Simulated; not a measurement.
# Charge state +1 of La_Zn in ZnS (F-43m)

How does the lattice of ZnS (F-43m) respond to La_Zn at charge +1, and which states lie at the filling edge? The model is a cell of 54 host atoms with 1 Zn taken out and 1 La put in.

Main program and level: unnamed code; plane-wave PAW DFT, r2SCAN; relaxation and single points of a defect supercell at fixed charge in a uniform background.

### Step 1. Starting point

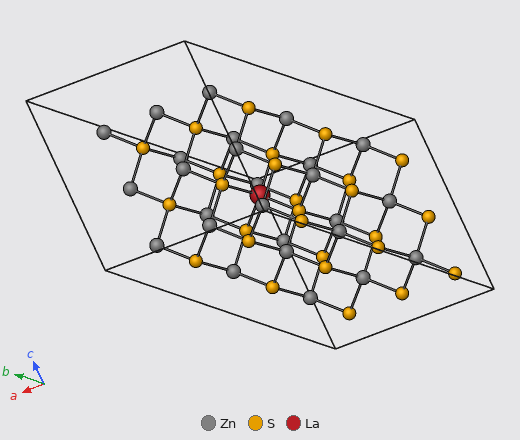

The starting structure, seen from a free direction (zinc grey, sulfur orange, lanthanum red).

The cell holds 54 atoms: 26 Zn, 27 S and 1 La. Its edges and angles: a = 11.435 Å, b = 11.435 Å, c = 11.435 Å, α = 60.0°, β = 60.0°, γ = 60.0°. It derives from ZnS (space group F-43m). Nearest the centre at fractional (0.667, 0.333, 0.667): La47 at 0.00 Å, S22 at 2.33 Å, S40 at 2.33 Å, S24 at 2.33 Å, S28 at 2.33 Å, Zn43 at 3.81 Å, Zn35 at 3.81 Å, Zn11 at 3.81 Å. The cell carries charge +1.

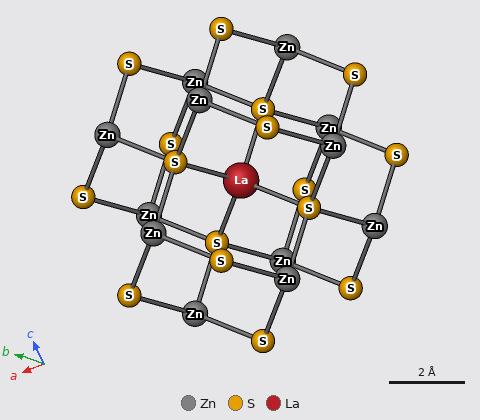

The atoms within 5 Å of the centre.

Known beforehand: the electronic dielectric constant, 6.09, and the static one, 9.21, computed on the host (DFPT, PBEsol, on the r2SCAN cell), and a cell off the functional's own equilibrium shifts the ionic part.

The cell's shortest repeat is 11.4 Å.

### Step 2. Geometry, r2SCAN

Random displacements of about 0.05 Å break the site symmetry at the start, so that the relaxation can reach a distorted minimum if there is one. Forces are taken at one point at (¼, ¼, ¼). The cell holds 1 electron fewer than the neutral one, with a uniform background that keeps it neutral on the whole.

Contents of qp1.relax/input.yaml:

```yaml
crystal:
  lattice:
    - [0.0, 8.08548368, 8.08548368]
    - [8.08548368, 0.0, 8.08548368]
    - [8.08548368, 8.08548368, 0.0]
  atoms:
    - { symbol: Zn, position: [0.0, 0.0, 0.0] }
    - { symbol: S, position: [0.25, 0.25, 0.25] }
    - { symbol: Zn, position: [0.0, 0.0, 0.33333333] }
    - { symbol: S, position: [0.25, 0.25, 0.58333333] }
    - { symbol: Zn, position: [0.0, 0.0, 0.66666667] }
    - { symbol: S, position: [0.25, 0.25, 0.91666667] }
    - { symbol: Zn, position: [0.0, 0.33333333, 0.0] }
    - { symbol: S, position: [0.25, 0.58333333, 0.25] }
    - { symbol: Zn, position: [0.0, 0.33333333, 0.33333333] }
    - { symbol: S, position: [0.25, 0.58333333, 0.58333333] }
    - { symbol: Zn, position: [0.0, 0.33333333, 0.66666667] }
    - { symbol: S, position: [0.25, 0.58333333, 0.91666667] }
    - { symbol: Zn, position: [0.0, 0.66666667, 0.0] }
    - { symbol: S, position: [0.25, 0.91666667, 0.25] }
    - { symbol: Zn, position: [0.0, 0.66666667, 0.33333333] }
    - { symbol: S, position: [0.25, 0.91666667, 0.58333333] }
    - { symbol: Zn, position: [0.0, 0.66666667, 0.66666667] }
    - { symbol: S, position: [0.25, 0.91666667, 0.91666667] }
    - { symbol: Zn, position: [0.33333333, 0.0, 0.0] }
    - { symbol: S, position: [0.58333333, 0.25, 0.25] }
    - { symbol: Zn, position: [0.33333333, 0.0, 0.33333333] }
    - { symbol: S, position: [0.58333333, 0.25, 0.58333333] }
    - { symbol: Zn, position: [0.33333333, 0.0, 0.66666667] }
    - { symbol: S, position: [0.58333333, 0.25, 0.91666667] }
    - { symbol: Zn, position: [0.33333333, 0.33333333, 0.0] }
    - { symbol: S, position: [0.58333333, 0.58333333, 0.25] }
    - { symbol: Zn, position: [0.33333333, 0.33333333, 0.33333333] }
    - { symbol: S, position: [0.58333333, 0.58333333, 0.58333333] }
    - { symbol: Zn, position: [0.33333333, 0.33333333, 0.66666667] }
    - { symbol: S, position: [0.58333333, 0.58333333, 0.91666667] }
    - { symbol: Zn, position: [0.33333333, 0.66666667, 0.0] }
    - { symbol: S, position: [0.58333333, 0.91666667, 0.25] }
    - { symbol: Zn, position: [0.33333333, 0.66666667, 0.33333333] }
    - { symbol: S, position: [0.58333333, 0.91666667, 0.58333333] }
    - { symbol: Zn, position: [0.33333333, 0.66666667, 0.66666667] }
    - { symbol: S, position: [0.58333333, 0.91666667, 0.91666667] }
    - { symbol: Zn, position: [0.66666667, 0.0, 0.0] }
    - { symbol: S, position: [0.91666667, 0.25, 0.25] }
    - { symbol: Zn, position: [0.66666667, 0.0, 0.33333333] }
    - { symbol: S, position: [0.91666667, 0.25, 0.58333333] }
    - { symbol: Zn, position: [0.66666667, 0.0, 0.66666667] }
    - { symbol: S, position: [0.91666667, 0.25, 0.91666667] }
    - { symbol: Zn, position: [0.66666667, 0.33333333, 0.0] }
    - { symbol: S, position: [0.91666667, 0.58333333, 0.25] }
    - { symbol: Zn, position: [0.66666667, 0.33333333, 0.33333333] }
    - { symbol: S, position: [0.91666667, 0.58333333, 0.58333333] }
    - { symbol: La, position: [0.66666667, 0.33333333, 0.66666667] }
    - { symbol: S, position: [0.91666667, 0.58333333, 0.91666667] }
    - { symbol: Zn, position: [0.66666667, 0.66666667, 0.0] }
    - { symbol: S, position: [0.91666667, 0.91666667, 0.25] }
    - { symbol: Zn, position: [0.66666667, 0.66666667, 0.33333333] }
    - { symbol: S, position: [0.91666667, 0.91666667, 0.58333333] }
    - { symbol: Zn, position: [0.66666667, 0.66666667, 0.66666667] }
    - { symbol: S, position: [0.91666667, 0.91666667, 0.91666667] }
  host:
    repeats: [3, 3, 3]
    atoms:
      - { symbol: Zn, position: [0.0, 0.0, 0.0] }
      - { symbol: S, position: [0.75, 0.75, 0.75] }
total_charge: 1
basis:
  ecutwfc: 500
  xc_grid: 2
hamiltonian:
  xc: r2scan
  pseudopotentials: { kind: paw, paw: { folder: soft_1 } }
kpoints:
  mp_grid: { grid: [1, 1, 1], shift: [0.25, 0.25, 0.25] }
scf:
  occupations: { method: fixed }
  max_iter: 100
output:
  forces: true
  charged_corrections:
    epsilon: 6.09
    static_epsilon: 9.21
    defect_position: [0.666667, 0.333333, 0.666667]
relax:
  f_tol: 0.02
  max_steps: 80
  random_displacement: { amplitude: 0.05, seed: 4905 }
checkpoint:
  write: "../qp1.relax.run"
  compress: false
  write_wavefunctions: true
  write_every: 100000
```

The run is started by

```
$ dft run input.yaml --threads 8 --pin off --max-ram 15073MiB --backend cpu --events-out ev --progress --plain --runs-dir out
```

Numbers of over 12 decimals in the logs are rounded to 6 here.

The program printed:

```text
[... repeated set-up lines and file paths are left out, and long positions are rounded to six places ...]
Engine: dft, aarch64-unknown-linux-gnu
Pseudopotentials: kind: paw
Pseudopotential: Zn, paw, valence charge 12, recommended cutoff 500 eV (meta_gga), soft_1/Zn.paw
Pseudopotential: S, paw, valence charge 6, recommended cutoff 500 eV (meta_gga), soft_1/S.paw
Pseudopotential: La, paw, valence charge 11, recommended cutoff 500 eV (meta_gga), soft_1/La.paw
Functional definition: r2SCAN
  parameter k0 = 0.174
  parameter k1 = 0.065
  parameter a1 = 4.9479
  exchange = r2scan_x(k0 = k0, k1 = k1, a1 = a1)
  correlation = r2scan_c
Crystal: 54 atoms, lattice volume = 1057.178 Å³
Basis set: ecut = 500 eV, 26813 PW (Γ), exchange–correlation on 180×180×180 points (8 copies of the dense FFT grid, shifted against one another)
Bands: 296, of which v1, the nominal top of the filled ones, is band 242 counted from 1 (241 counted from 0)
Symmetry: 1 space group operations
k-points: 1
Non-local potential: Zn, projectors of the file, l = 0: 2, l = 1: 2, l = 2: 3, l = 3: 1
Non-local potential: S, projectors of the file, l = 0: 2, l = 1: 2, l = 2: 1
Non-local potential: La, projectors of the file, l = 0: 3, l = 1: 2, l = 2: 2, l = 3: 3
PAW form: soft (Blöchl's): semilocal exchange-correlation on the pseudo side does not see the compensation charge
PAW frozen core: Zn, regenerated for the run's functional (the file was generated under x = pbe(κ = 0.804, μ = 0.219515), c = pbe(β = 0.066725))
PAW frozen core: S, regenerated for the run's functional (the file was generated under x = pbe(κ = 0.804, μ = 0.219515), c = pbe(β = 0.066725))
PAW frozen core: La, regenerated for the run's functional (the file was generated under x = pbe(κ = 0.804, μ = 0.219515), c = pbe(β = 0.066725))
PAW one-centre angular grid: Zn, 590 points (default); XC on 160 Gauss nodes
PAW one-centre angular grid: S, 302 points (default); XC on 160 Gauss nodes
PAW one-centre angular grid: La, 974 points (default); XC on 160 Gauss nodes
Initial density: superposition of atomic densities (chi_scale 0.1, normalization cell, long waves kept (reshape's long-wave potential 0.10 eV rms))
Initial wavefunctions: pseudopotential atomic-orbital guess
Functional: x = r2scan, c = r2scan; τ floored in thin density (d = 2e-4 eV/Å³)
SCF iter   1: F=—  HF=-117252.473639 eV  |F-HF|=—  |Δ(HF+E_count)|=         —  Δρ=6.31e-2  dr2=5.05e1  dr2_τ=9.15e-1  ethr=3.10e-3  ⟨swp⟩=5.0  Hψ=1081  notcnv=0  defer=50
preconditioner: auto → Resta (q_TF=auto, 2.395 Å⁻¹)  ε∞=6.3  [insulator: Δε(μ)=0.520 eV  Ē_g=10.934 eV  n_scr=258 (ndim 8)  ℏωp=25.1 eV  f_vac=0.000  ε∞_Penn≈6.3]
SCF iter   2: F=—  HF=-117244.657887 eV  |F-HF|=—  |Δ(HF+E_count)|=    7.82e0  Δρ=2.20e-2  dr2=5.44e0  dr2_τ=2.84e-1  ethr=3.10e-3  ⟨swp⟩=4.0  Hψ=578  notcnv=0  defer=51
SCF iter   3: F=—  HF=-117244.498722 eV  |F-HF|=—  |Δ(HF+E_count)|=   1.59e-1  Δρ=1.38e-2  dr2=1.74e0  dr2_τ=3.59e-2  ethr=1.12e-3  ⟨swp⟩=3.0  Hψ=572  notcnv=0  defer=51
SCF iter   4: F=—  HF=-117244.479117 eV  |F-HF|=—  |Δ(HF+E_count)|=   1.96e-2  Δρ=6.67e-3  dr2=3.17e-1  dr2_τ=9.88e-3  ethr=3.59e-4  ⟨swp⟩=3.0  Hψ=497  notcnv=0  defer=51
SCF iter   5: F=—  HF=-117244.437711 eV  |F-HF|=—  |Δ(HF+E_count)|=   4.14e-2  Δρ=2.08e-3  dr2=5.38e-2  dr2_τ=8.06e-4  ethr=6.55e-5  ⟨swp⟩=3.0  Hψ=538  notcnv=0  defer=52
SCF iter   6: F=—  HF=-117244.444894 eV  |F-HF|=—  |Δ(HF+E_count)|=   7.18e-3  Δρ=4.20e-4  dr2=2.33e-3  dr2_τ=8.73e-5  ethr=1.11e-5  ⟨swp⟩=4.0  Hψ=496  notcnv=0  defer=52
SCF iter   7: F=—  HF=-117244.446616 eV  |F-HF|=—  |Δ(HF+E_count)|=   1.72e-3  Δρ=3.54e-4  dr2=9.29e-4  dr2_τ=1.21e-5  ethr=4.81e-7  ⟨swp⟩=2.0  Hψ=540  notcnv=0  defer=52
SCF iter   8: F=—  HF=-117244.446512 eV  |F-HF|=—  |Δ(HF+E_count)|=   1.04e-4  Δρ=2.26e-4  dr2=3.19e-4  dr2_τ=4.80e-6  ethr=1.92e-7  ⟨swp⟩=2.0  Hψ=491  notcnv=0  defer=52
SCF iter   9: F=—  HF=-117244.446380 eV  |F-HF|=—  |Δ(HF+E_count)|=   1.32e-4  Δρ=5.17e-5  dr2=1.80e-5  dr2_τ=2.29e-7  ethr=6.59e-8  ⟨swp⟩=2.0  Hψ=458  notcnv=0  defer=52
SCF iter  10: F=-117244.446383 eV  HF=-117244.446384 eV  |F-HF|=6.43e-7  |Δ(HF+E_count)|=   4.14e-6  Δρ=1.30e-5  dr2=1.46e-6  dr2_τ=3.57e-8  ethr=2.07e-9  ⟨swp⟩=5.0  Hψ=1172  notcnv=0
SCF 1 converged in 10 iterations: F = -117244.446383 eV  dr2 = 1.46e-6
  greatest PAW one-centre occupation: 0.984 electrons in one spin orbital (limit 2), on the Zn atom at site 42 (counted from 0), in its partial waves of l = 2
relax step   1: F+E_penalty+E_count = -117244.44638319 eV  Δ(F+E_penalty+E_count) = +0.000e0 eV  max|allowed force component| = 4.024e0 eV/Å  Δτ_max = 0.0000 Å  (10 SCF iters, dr2 threshold 1.00e-5 eV, accepted)
[... the SCF cycles and remarks between the steps are left out from here to the last step ...]
relax step   2: F+E_penalty+E_count = -117247.71948490 eV  Δ(F+E_penalty+E_count) = -3.273e0 eV  max|allowed force component| = 1.540e0 eV/Å  Δτ_max = 0.1949 Å  (6 SCF iters, dr2 threshold 1.00e-4 eV, accepted)
relax step   3: F+E_penalty+E_count = -117248.78265665 eV  Δ(F+E_penalty+E_count) = -1.063e0 eV  max|allowed force component| = 3.611e-1 eV/Å  Δτ_max = 0.1976 Å  (6 SCF iters, dr2 threshold 1.00e-4 eV, accepted)
relax step   4: F+E_penalty+E_count = -117248.82692734 eV  Δ(F+E_penalty+E_count) = -4.427e-2 eV  max|allowed force component| = 1.286e-1 eV/Å  Δτ_max = 0.1963 Å  (7 SCF iters, dr2 threshold 8.15e-6 eV, accepted)
relax step   5: F+E_penalty+E_count = -117248.85404145 eV  Δ(F+E_penalty+E_count) = -2.711e-2 eV  max|allowed force component| = 5.109e-2 eV/Å  Δτ_max = 0.1494 Å  (8 SCF iters, dr2 threshold 1.03e-6 eV, accepted)
relax step   6: F+E_penalty+E_count = -117248.86604248 eV  Δ(F+E_penalty+E_count) = -1.200e-2 eV  max|allowed force component| = 4.823e-2 eV/Å  Δτ_max = 0.1191 Å  (9 SCF iters, accepted)
relax step   7: F+E_penalty+E_count = -117248.86871242 eV  Δ(F+E_penalty+E_count) = -2.670e-3 eV  max|allowed force component| = 1.455e-1 eV/Å  Δτ_max = 0.1997 Å  (9 SCF iters, accepted)
relax step   8: F+E_penalty+E_count = -117248.87312336 eV  Δ(F+E_penalty+E_count) = -4.411e-3 eV  max|allowed force component| = 2.807e-2 eV/Å  Δτ_max = 0.0597 Å  (5 SCF iters, dr2 threshold 1.89e-5 eV, accepted)
SCF iter   1: F=—  HF=-117248.863288 eV  |F-HF|=—  |Δ(HF+E_count)|=         —  Δρ=6.75e-4  dr2=5.15e-3  dr2_τ=6.45e-3  ethr=7.95e-6  ⟨swp⟩=6.0  Hψ=723  notcnv=0  defer=52
SCF iter   2: F=—  HF=-117248.873561 eV  |F-HF|=—  |Δ(HF+E_count)|=   1.03e-2  Δρ=3.52e-4  dr2=1.15e-3  dr2_τ=2.60e-5  ethr=1.06e-6  ⟨swp⟩=2.0  Hψ=567  notcnv=0  defer=52
SCF iter   3: F=—  HF=-117248.873440 eV  |F-HF|=—  |Δ(HF+E_count)|=   1.21e-4  Δρ=6.60e-5  dr2=4.98e-5  dr2_τ=3.26e-6  ethr=2.37e-7  ⟨swp⟩=2.0  Hψ=488  notcnv=0  defer=52
SCF iter   4: F=—  HF=-117248.874110 eV  |F-HF|=—  |Δ(HF+E_count)|=   6.70e-4  Δρ=2.36e-5  dr2=6.70e-6  dr2_τ=1.60e-7  ethr=1.03e-8  ⟨swp⟩=2.0  Hψ=486  notcnv=0  defer=50
SCF iter   5: F=—  HF=-117248.874112 eV  |F-HF|=—  |Δ(HF+E_count)|=   1.99e-6  Δρ=2.59e-5  dr2=3.89e-6  dr2_τ=5.31e-8  ethr=1.38e-9  ⟨swp⟩=2.0  Hψ=488  notcnv=0  defer=50
SCF iter   6: F=—  HF=-117248.874110 eV  |F-HF|=—  |Δ(HF+E_count)|=   1.98e-6  Δρ=4.77e-6  dr2=1.90e-7  dr2_τ=5.91e-9  ethr=8.04e-10  ⟨swp⟩=2.0  Hψ=485  notcnv=0  defer=52
SCF iter   7: F=-117248.874110 eV  HF=-117248.874110 eV  |F-HF|=3.41e-9  |Δ(HF+E_count)|=   1.05e-7  Δρ=9.97e-7  dr2=1.57e-8  dr2_τ=5.91e-10  ethr=2.07e-11  ⟨swp⟩=4.0  Hψ=1026  notcnv=0
SCF 9 converged in 7 iterations: F = -117248.874110 eV  dr2 = 1.57e-8
relax step   9: F+E_penalty+E_count = -117248.87411029 eV  Δ(F+E_penalty+E_count) = -9.869e-4 eV  max|allowed force component| = 1.240e-2 eV/Å  Δτ_max = 0.0279 Å  (7 SCF iters, accepted)
NSCF: frozen V_eff on 1 k-points
the band table was solved once a step of the walk had ended and its energy, with any forces and stress, was formed, with the checks that follow a solve (1291 applications of the Hamiltonian). They found nothing against the state; [...]
iter 1 solved again at ethr=3.24e-12 eV; its pass at ethr=3.10e-3 eV (dr2=1.57e-8 eV) is discarded
SCF iter   1: F=—  HF=-117248.874110 eV  |F-HF|=—  |Δ(HF+E_count)|=         —  Δρ=9.99e-7  dr2=1.57e-8  dr2_τ=5.91e-10  ethr=3.24e-12  ⟨swp⟩=3.0  Hψ=1067  notcnv=0
SCF iter   2: F=-117248.874110 eV  HF=-117248.874110 eV  |F-HF|=5.09e-10  |Δ(HF+E_count)|=  7.57e-10  Δρ=5.67e-7  dr2=7.09e-9  dr2_τ=6.94e-11  ethr=3.24e-12  ⟨swp⟩=3.0  Hψ=753  notcnv=0
SCF 10 converged in 2 iterations: F = -117248.874110 eV  dr2 = 7.09e-9
NSCF: frozen V_eff on 1 k-points
the band table was solved once a step of the walk had ended and its energy, with any forces and stress, was formed, with the checks that follow a solve (915 applications of the Hamiltonian). They found nothing against the state; [...]
SCF converged after 2 iterations
Free energy (F): -117248.874110 eV
Harris-Foulkes:  -117248.874110 eV  (|F-HF|=5.09e-10)
Internal energy: -117248.874110 eV  (E = F + TS)
E sigma→0 (E₀):  -117248.874110 eV
Fermi energy:    5.839162 eV
--- Per-component energies (eV) ---
  E_band       = 5.560117
  E_kinetic    = 6849.590348
  E_local      = -59563.035021  (includes V_loc(G=0)·N_el)
  E_nonlocal   = 22495.790822
  E_hartree    = 22809.080047
  E_xc         = -4220.613309
  E_vxc        = -3896.768859  (∫ρ·V_xc dr)
  E_paw        = -71921.507081  (= ΣΔE_a)
  E_vpaw       = -11687.086520  (= ΣTr[D̂ρ^β])
  E_aug_tail   = 0.001870  (compensation charges beyond the density's cutoff)
  E_vtau       = 188.909881  (kinetic-family band-sum trace: ∫τ·v_τ [+ j·A + Jᵃ·Aᵃ] dr)
  E_ewald      = -33690.538269
  E_core_change = -7.643517  (= ΣΔE_core)
  E_smearing   = -0.000000  (= −TS)
  E_closure    = 0.000000  (closes the sum)
  E_deformation_potential = 12.347464  (in the stress; not in F)
  Σ components = -117248.874110   (vs F -117248.874110, Δ=0.00e0)
--- Forces (eV/Å), atoms counted from 1 ---
  atom   1  Zn     0.00017786     0.00167627     0.00080125
  atom   2  S      0.00034850    -0.00336549    -0.00164636
  [... 8 atoms left out ...]
  atom  11  Zn     0.00531373     0.00047227     0.00060872
  [... 10 atoms left out ...]
  atom  22  S      0.01093655     0.01140059     0.01240860
  [... 1 atom left out ...]
  atom  24  S     -0.00135347    -0.00193064     0.00352969
  atom  25  Zn     0.00195280    -0.00156910    -0.00353519
  [... 2 atoms left out ...]
  atom  28  S     -0.00212310     0.00247075    -0.00199988
  [... 6 atoms left out ...]
  atom  35  Zn     0.00192623    -0.00395144    -0.00172398
  [... 4 atoms left out ...]
  atom  40  S      0.00237367    -0.00254112    -0.00368057
  [... 2 atoms left out ...]
  atom  43  Zn     0.00144134     0.00044552     0.00381107
  [... 3 atoms left out ...]
  atom  47  La    -0.00564855    -0.00546405    -0.00471824
  [... 5 atoms left out ...]
  atom  53  Zn     0.00028233     0.00543651     0.00102009
  [... 1 atom left out ...]
  max |Σ_I F_I| component: 1.82e-4 eV/Å
--- Charged-cell corrections in eV (Makov–Payne, q = +1.000 e, ε = 9.210) ---
  F (periodic)     = -117248.874110  (uncorrected; the corrections below are reported, never added to it)
  E_corr1          = +0.221642  (monopole, q²α_M/2εL)
  F Makov-Payne    = -117248.652468  (F + E_corr1; no measured alignment; for a localised charge, not one spread in a band: unchecked)
  no potential alignment in this run, which stands beside a crystal: run the host's input off dft write-host-input, and read the two finished runs by dft place-levels (neither reads a slab, a wire or a sheet, whose cell leaves a vacuum)
--- Band table (eV) ---
  k-point 0: bands = ["-26.6361", "-10.4368", "-10.4367", "-10.1787", [... 288 left out ...] "12.8280", "12.8641", "12.8643", "12.9511"]
--- Relaxed structure (9 steps of the walk, 9 accepted, 0 SCFs on fresh bases) ---
  F+E_penalty+E_count = -117248.87411029 eV   max|allowed force component| = 1.240e-2 eV/Å
  atoms:
    - { symbol: Zn, position: [-0.001454, -0.003887, -0.001615] }
    - { symbol: S, position: [0.250932, 0.250265, 0.250685] }
    [... 8 atoms left out ...]
    - { symbol: Zn, position: [0.020895, 0.328953, 0.661452] }
    [... 10 atoms left out ...]
    - { symbol: S, position: [0.591451, 0.258768, 0.591241] }
    [... 1 atom left out ...]
    - { symbol: S, position: [0.563819, 0.231101, 0.966826] }
    - { symbol: Zn, position: [0.319331, 0.333124, 0.005934] }
    [... 2 atoms left out ...]
    - { symbol: S, position: [0.563858, 0.634321, 0.563588] }
    [... 6 atoms left out ...]
    - { symbol: Zn, position: [0.319371, 0.673451, 0.665604] }
    [... 4 atoms left out ...]
    - { symbol: S, position: [0.967133, 0.231134, 0.563593] }
    [... 2 atoms left out ...]
    - { symbol: Zn, position: [0.661664, 0.328908, 0.020642] }
    [... 3 atoms left out ...]
    - { symbol: La, position: [0.693513, 0.360733, 0.693248] }
    [... 5 atoms left out ...]
    - { symbol: Zn, position: [0.661648, 0.688141, 0.661433] }
    [... 1 atom left out ...]
```

The job ended after 2.2 min (8 threads of Arm Neoverse V2, shared host; peak memory 3 GiB).

Step by step:

| step | energy less that of the first step (eV) | largest force component (eV/Å) |
| --- | --- | --- |
| 1 | 0.0000 | 4.0237 |
| 2 | -3.2731 | 1.5397 |
| 3 | -4.3363 | 0.3611 |
| 4 | -4.3805 | 0.1286 |
| 5 | -4.4077 | 0.0511 |
| 6 | -4.4197 | 0.0482 |
| 7 | -4.4223 | 0.1455 |
| 8 | -4.4267 | 0.0281 |
| 9 | -4.4277 | 0.0124 |

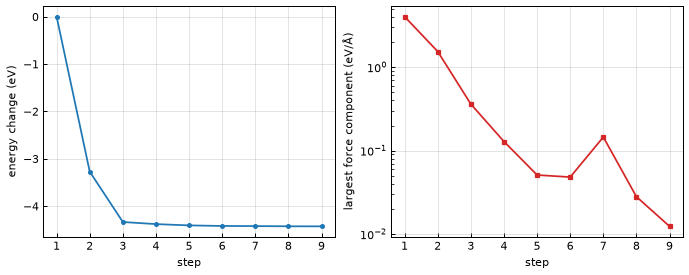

Energy and largest force along the relaxation.

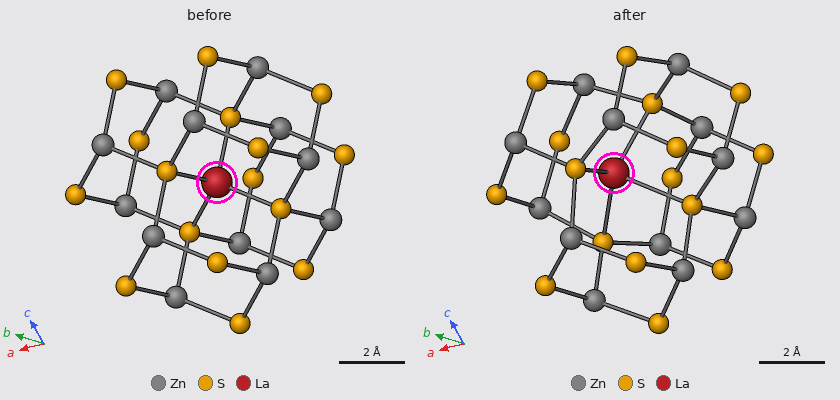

Before and after: the atoms that start within 5 Å of the centre. La47, which moves most, is ringed if it is among them.

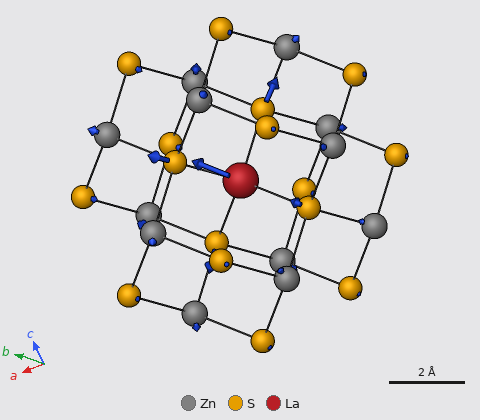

Displacements in the relaxation from the typed sites near the centre, exaggerated, the mean shift taken out; the longest in the cell stands for 0.75 Å.

The atoms that moved most (Å, from the sites as typed, ahead of the random displacement, the mean shift of all atoms taken out):

| atom | dx | dy | dz | length |
| --- | --- | --- | --- | --- |
| La47 | 0.432 | 0.433 | 0.433 | 0.749 |
| S40 | -0.316 | 0.249 | 0.250 | 0.474 |
| S24 | 0.249 | 0.249 | -0.316 | 0.473 |
| S28 | 0.248 | -0.316 | 0.249 | 0.473 |
| S22 | 0.131 | 0.131 | 0.131 | 0.226 |
| Zn11 | -0.082 | 0.128 | 0.128 | 0.198 |
| Zn43 | 0.127 | 0.127 | -0.082 | 0.198 |
| Zn53 | 0.127 | -0.082 | 0.127 | 0.198 |

The largest force component ends at 0.0124 eV/Å, within the tolerance of 0.02 eV/Å. The energy fell by 4.43 eV, counted from the randomly displaced start.

Neighbours of La47 at the end:

| atom | distance (Å) |
| --- | --- |
| S24 | 2.665 |
| S28 | 2.665 |
| S40 | 2.666 |
| S22 | 2.857 |
| Zn43 | 3.419 |
| Zn53 | 3.419 |
| Zn11 | 3.419 |
| S30 | 3.732 |
| S42 | 3.732 |
| S46 | 3.732 |

[end of part 1 of 2]

[Logs are printed without paths, hosts, clocks, repeated set-up lines and the standing remarks that a program may print on its own settings, such as how far it seeks lower states.]

[Hosts, paths, dates, database ids (printed as entryN), source tags and the programs' standing remarks are cut or masked in the printed files.]

[A defect's name tells the site on which it was built; relaxed atoms can leave that site.]

[For some hosts the program warned that the k-mesh of the response run may be too coarse for force constants and the static dielectric constant; such warnings are not shown here.]
